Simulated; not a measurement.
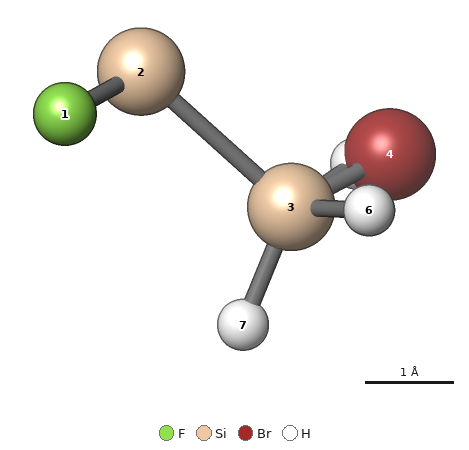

The input geometry (ball-and-stick view, seen at a tilt; atoms are numbered from 1 in the order of the input).

# Single-point calculation of Si2H3BrF

The run: single-point calculation of Si2H3BrF, multiplicity 2. Method and program: UKS wB97/cc-pVTZ-DK.

Some settings of this run were made unusual or wrong on purpose. The geometry comes from this level: PBE0-D4/def2-TZVP. Figures and captions count atoms from 1; the log counts them from 0 in places.

The program's output
```
Functional definition: wB97
  name "wB97"
  cite "Chai & Head-Gordon, J. Chem. Phys. 128, 084106 (2008) doi:10.1063/1.2834918"
  cite "Becke, J. Chem. Phys. 107, 8554 (1997) doi:10.1063/1.475007"
  parameter omega = 0.4/bohr
  parameter cx1 = 1.13116
  parameter cx2 = -2.74915
  parameter cx3 = 12.0900
  parameter cx4 = -5.71642
  parameter css1 = -2.55352
  parameter css2 = 11.8926
  parameter css3 = -26.9452
  parameter css4 = 17.0927
  parameter cos1 = 3.99051
  parameter cos2 = -17.0066
  parameter cos3 = 1.07292
  parameter cos4 = 8.88211
  # The coefficients of nought are those of the uniform gas.
  exchange = spin_sum(e_x_unif_sr(omega)*poly(b97_u_x, 1, cx1, cx2, cx3, cx4)) + exact_x_lr(omega)
  correlation = spin_sum(e_c_pw_same_spin*poly(b97_u_same, 1, css1, css2, css3, css4))
      + integral(e_c_pw_opposite_spin*poly(b97_u_opposite, 1, cos1, cos2, cos3, cos4))
1241 factors; their error is unknown
377 factors; integrals over basis functions are off by at most 2.1e-5 eV
mean field evaluation 1: about -89332.9939 eV, gradient 2.7e1 eV
mean field evaluation 2: about -89333.6403 eV, gradient 3.2e1 eV
mean field evaluation 4: about -89336.2422 eV, gradient 1.2e0 eV
mean field evaluation 8: about -89336.2594 eV, gradient 5.7e-2 eV
mean field evaluation 16: about -89336.1963 eV, gradient 1.9e-3 eV
mean field -89336.19629265 eV, -3283.0446595063 hartree, gradient 4.4e-5 eV, S^2 0.757503; 2 other end points of the search recorded, 0 dependent functions left out
the calculation of the forces begins
reference -89336.19628461 eV, -3283.0446592105 hartree; 38, 37 occupied and 145, 146 virtual orbitals, 1241 factors
Total energy: -89336.19628461 eV, -3283.0446592105 hartree
Relativity: scalar
Atom 0 at    -0.117538    -2.215050     0.950986 Å, force     1.394117    -0.996027     0.428684 eV/Å
Atom 1 at    -0.941179    -0.952283     0.403103 Å, force    -2.372767     1.587490    -0.776193 eV/Å
Atom 2 at     0.521081     0.870769     0.084370 Å, force    18.142134   -31.313827     7.429743 eV/Å
Atom 3 at    -0.302340     2.286047    -0.145842 Å, force   -16.172037   581.189788   548.238540 eV/Å
Atom 4 at    -0.302340     1.986047    -0.445842 Å, force    -2.199644  -551.437205  -555.128191 eV/Å
Atom 5 at     1.099110     1.247287     1.399593 Å, force     0.924729    -0.129555     0.077672 eV/Å
Atom 6 at     1.605345     0.525830    -0.872406 Å, force     0.283468     1.099336    -0.270255 eV/Å
Dipole moment:     0.241751     1.794731    -0.441112 e Å
```

This output came from the following input.

The input
```yaml
crystal:
  periodic: [false, false, false]
  atoms:
    - {symbol: F, position_ang: [-0.117538, -2.215050, 0.950986]}
    - {symbol: Si, position_ang: [-0.941179, -0.952283, 0.403103]}
    - {symbol: Si, position_ang: [0.521081, 0.870769, 0.084370]}
    - {symbol: Br, position_ang: [-0.302340, 2.286047, -0.145842]}
    - {symbol: H, position_ang: [-0.302340, 1.986047, -0.445842]}
    - {symbol: H, position_ang: [1.099110, 1.247287, 1.399593]}
    - {symbol: H, position_ang: [1.605345, 0.525830, -0.872406]}
basis:
  gaussian: {orbitals: cc-pVTZ-DK}
magnetization: {spin_polarized: true, initial_magnetization: 1}
hamiltonian: {xc: {name: wB97}}
output: {forces: true}
```

Run as:
```bash
dft run in.yaml --threads 4 --pin off --events-out ev --progress --plain --max-ram 10444MiB
```

Outcome

```json
{"quantity": "outcome", "value": "converged"}
{"quantity": "total energy", "value": "−89336.1963 eV"}
{"quantity": "⟨S²⟩", "value": "0.758"}
{"quantity": "SCF solution under orbital rotations", "value": "stable"}
{"quantity": "largest force (length of the vector)", "value": "799.130 eV/Å"}
{"quantity": "dipole moment", "value": "8.95 D"}
{"quantity": "hardware", "value": "4 threads of Intel Xeon, 15 GiB of memory available, shared host"}
{"quantity": "wall time", "value": "7 s (CPU time 25 s)"}
{"quantity": "peak memory", "value": "0.56 GiB"}
```

What went wrong

A setting was made wrong on purpose: two atoms are placed far too close. The program still converged, but the numbers can't be taken as results for the intended system.
